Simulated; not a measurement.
# Light absorbed by a sheet of Li₂ZrN₂

A sheet of Li₂ZrN₂, a = 3.245 Å in the plane. Its cell was built from a single layer of Na₂ZrN₂, with all Na replaced by Li. The response was computed with PBE and spin–orbit coupling, for independent particles, on a mesh of 24 × 24 × 1 k-points, with Gaussian lines of 0.17 eV full width. The curve is for a free sheet in a vacuum, with light falling on it at a right angle.

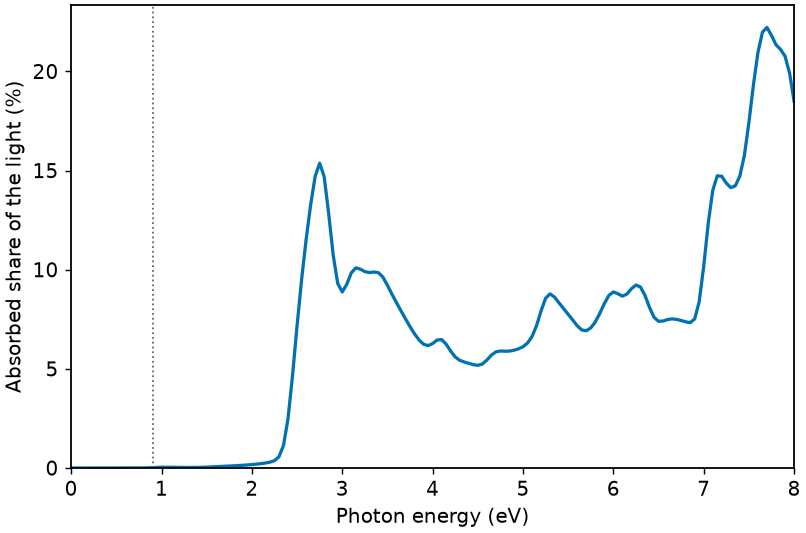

The dotted line marks the smallest vertical gap on the mesh, 0.90 eV. Absorption sets in only near 2.1 eV, since the transitions below are too weak for a field in the plane. In the range drawn absorption is strongest at 7.7 eV, where the sheet takes up 22.2 % of the light. The first maximum lies at 2.7 eV with 15.4 %. At 2 eV it absorbs 0.2 %.

Weak waves in the curves can still stem from the k-mesh. The attraction between electron and hole, which binds excitons especially strongly in sheets, is left out. Local fields are left out too. PBE as a rule gives too small a gap, which the missing attraction, strong in sheets, offsets in part. Whether the sheet is stable in this form isn't tested.

The run (SCF and optical response, PBE, spin-orbit, Li2ZrN2, 5 atoms, k-mesh 16×16×1, cutoff 420 eV, dense mesh 24×24×1) took 2.5 min on 4 threads of Intel Xeon Platinum 8375C at 2.90GHz (Ice Lake), shared host.
